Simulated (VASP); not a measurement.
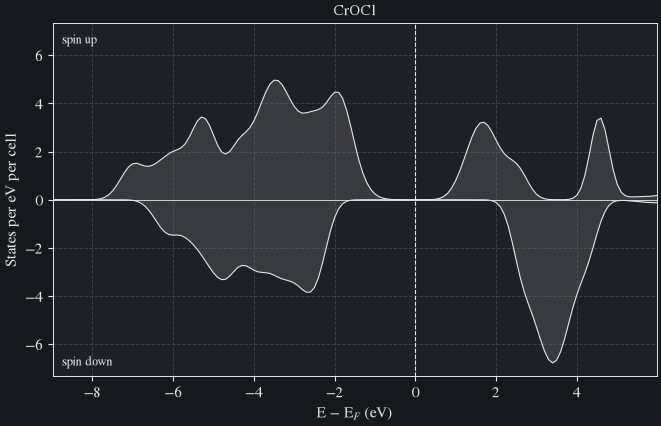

Density of states. Energies are counted from the Fermi level, put mid-gap where there is a gap. Spin-down states are drawn negative. The DOS curve is built from the levels of the k mesh with Gaussians 0.55 eV wide, which also blur the band edges; ripples of that width can come from the mesh.

System: CrOCl, space group Pmmn, 6 atoms in the cell.

```xyz
6
Lattice="3.2292 0.0000 0.0000 0.0000 3.9159 0.0000 0.0000 0.0000 7.7718" Properties=species:S:1:pos:R:3 pbc="T T T"
Cr    0.0000    0.0000    0.8559
Cr    1.6146    1.9579    6.9159
Cl    0.0000    1.9579    5.2095
Cl    1.6146    0.0000    2.5623
O     1.6146    0.0000    7.3499
O     0.0000    1.9579    0.4219
```

Level of theory: PBE with D3(BJ) dispersion, Cr d U = 3.7 eV, VASP PAW PBE potentials, release 64 (Cr_pv, Cl, O), collinear spin, ferromagnetic start, no spin-orbit coupling, 8×8×4 k mesh, 520 eV cutoff, Gaussian smearing of 0.03 eV; code VASP 6.6.1.

Q: Is there a gap at the Fermi level, and how wide?

A: There is a gap; over the k points computed it is 1.97 eV (indirect; the smallest direct gap on the k mesh is 2.09 eV).

Q: What do the unequal spin channels mean for the moment?

A: The two spin channels differ: the cell has a net moment of 6.0 μB, with spin up in the majority.

The run ends ferromagnetic, with 6.00 μB a cell. The magnetic state is the one that this start led to; another may lie lower. The cell was derived from a database entry in an earlier step, so it needn't be the measured one.

Time and hardware: the PBE+D3(BJ)+U band structure behind this (6 atoms in its input) took 5.4 min (wall time) on 2 MPI ranks of Intel Xeon 6975P-C (Granite Rapids). The command was `mpirun -np 2 vasp_std > vasp.out`. The host was shared, so the time is rough.
